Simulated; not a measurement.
Input file:

```
crystal:
  lattice:
    - [3.949713, 0.0, 0.0]
    - [0.0, 3.949713, 0.0]
    - [0.0, 0.0, 9.067505]
  atoms:
    - { symbol: Cu, position: [0.0, 0.0, 0.5] }
    - { symbol: Cu, position: [0.5, 0.5, 0.5] }
    - { symbol: Bi, position: [0.0, 0.5, 0.860179] }
    - { symbol: Bi, position: [0.5, 0.0, 0.139821] }
    - { symbol: Se, position: [0.5, 0.0, 0.672824] }
    - { symbol: Se, position: [0.0, 0.5, 0.327176] }
    - { symbol: O, position: [0.5, 0.5, 0.0] }
    - { symbol: O, position: [0.0, 0.0, 0.0] }
basis:
  ecutwfc: 500
kpoints:
  mp_grid: { grid: [10, 10, 4] }
hamiltonian:
  xc: r2scan
scf:
  occupations: { method: gaussian, width: 0.02 }
output:
  forces: true
  stress: true
  eigenvalues: true
  write_density: true
  write_potential: true
  elf: true
  volumetric_format: npy
relax:
  adjacent_minimum: "off"
  f_tol: 0.005
  max_steps: 80
  cell: { stress_tol: 0.05 }
```

Run with:

```sh
dft run input.yaml --threads 4 --pin off --max-ram 10240MiB --backend cpu --events-out ev --progress --plain --runs-dir out
```

Below, planes, directions and counts refer to the conventional cell (a = 3.92 Å, b = 3.92 Å, c = 9.04 Å, α = 90.00°, β = 90.00°, γ = 90.00°).

The fields are those of the run's last geometry, not of the input's.

Space group P4/nmm; a structure from a database of computed crystals, not necessarily the ambient phase; computed without spin polarisation.

The calculation used DFT r2SCAN, scalar-relativistic, plane waves, PAW.

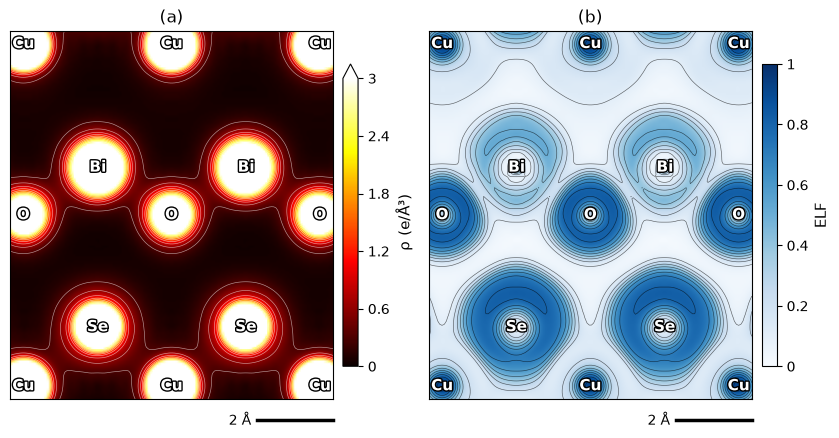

CuBiSeO. (a) valence charge density (pseudo); (b) ELF on the (100) plane of the conventional cell.

Interpret the plot.

Answer. Atoms in the plane: Cu, Bi, Se and O. Bi–O (2.33 Å): ρ is about 0.47 e/Å³ halfway; the ELF peaks at about 0.85 in the valence shell of O, 0.6 Å from its nucleus, and drops to about 0.20 between the two atoms: no shared electron pair shows on this line. Cu–Se (2.50 Å): ρ at the midpoint is about 0.39 e/Å³; the ELF is about 0.45 at the midpoint. Between the atoms the lowest density in this plane is 0.03 e/Å³. The features right at Cu and Bi lie inside the PAW spheres, where the map follows smoothed inner orbitals and isn't to be read closely.

Metal or insulator at this level of theory?

Answer. It is gapped, with a Kohn–Sham gap of 0.61 eV on the k-point mesh, an upper bound to the gap of this method.

Cost: the r2SCAN cell relaxation behind this (8 atoms in its input) took 5.6 min on 4 threads of Intel Xeon at 2.5 GHz (Skylake/Cascade Lake), with a peak memory of 1.3 GiB. The host was shared, so the time is rough. The program was a development build.
